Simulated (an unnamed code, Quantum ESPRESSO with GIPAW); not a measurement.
# Second-order quadrupolar lines: ⁴³Ca in KCaF₃

KCaF₃, monoclinic, space group P2₁/m (No. 11). The magnetic shielding tensors come from a GIPAW calculation (PBEsol, Quantum ESPRESSO), after the atoms had been relaxed in the given cell. The field gradients at the nuclei come from a PBEsol calculation by the unnamed code on the same atoms. Shifts (zero: Ca²⁺ in water) follow from the shieldings by a line fitted to 5 measured values of other solids, which scatter about it by 6.0 ppm. ⁴³Ca has spin 7/2. Drawn is its central transition under fast spinning, to second order in the quadrupolar coupling, with 0.25 ppm of broadening; dotted lines mark the isotropic shifts.

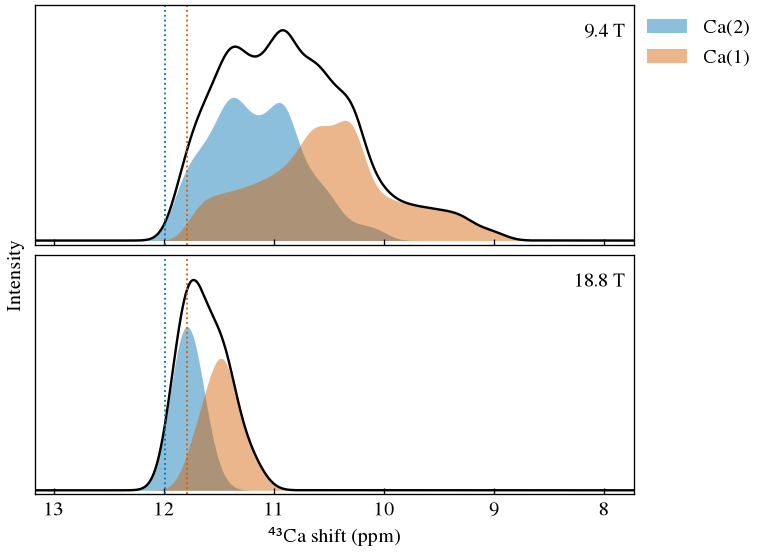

| site | neighbours | atoms in the computed cell | shift (ppm) | C_Q (MHz) | η |
| --- | --- | --- | --- | --- | --- |
| Ca(2) | six F at 2.26 to 2.27 Å | 2 | 12.0 | 0.47 | 0.47 |
| Ca(1) | six F at 2.26 to 2.27 Å | 2 | 11.8 | 0.55 | 0.76 |

The steps and horns of the line aren't separate sites; they belong to crystallites turned differently against the field. The second-order effect pulls the line to the right of its isotropic position, the centre of gravity of Ca(1) by 1.3 ppm at 9.4 T and by 0.3 ppm at 18.8 T. In ppm it falls with the square of the field, so the width shrinks by the same factor, 4.0. The structure is taken as given: this run doesn't tell whether it is the form that the compound takes at room conditions.

Wall times in the study that this comes from, which may hold more runs than are used here (PBEsol, KCaF3, 20 atoms, k-mesh 3×2×3), on shared hosts:

| program | run | cutoff | hardware | wall time |
| --- | --- | --- | --- | --- |
| unnamed code | SCF and fields at the nuclei | 420 eV | 4 threads of Arm Neoverse V1 | 5.9 s |

Each time is that of one step. Some steps read the files of earlier runs, which need not all be listed here.

[This study's Quantum ESPRESSO runs used a patched development version (8.0dev).]
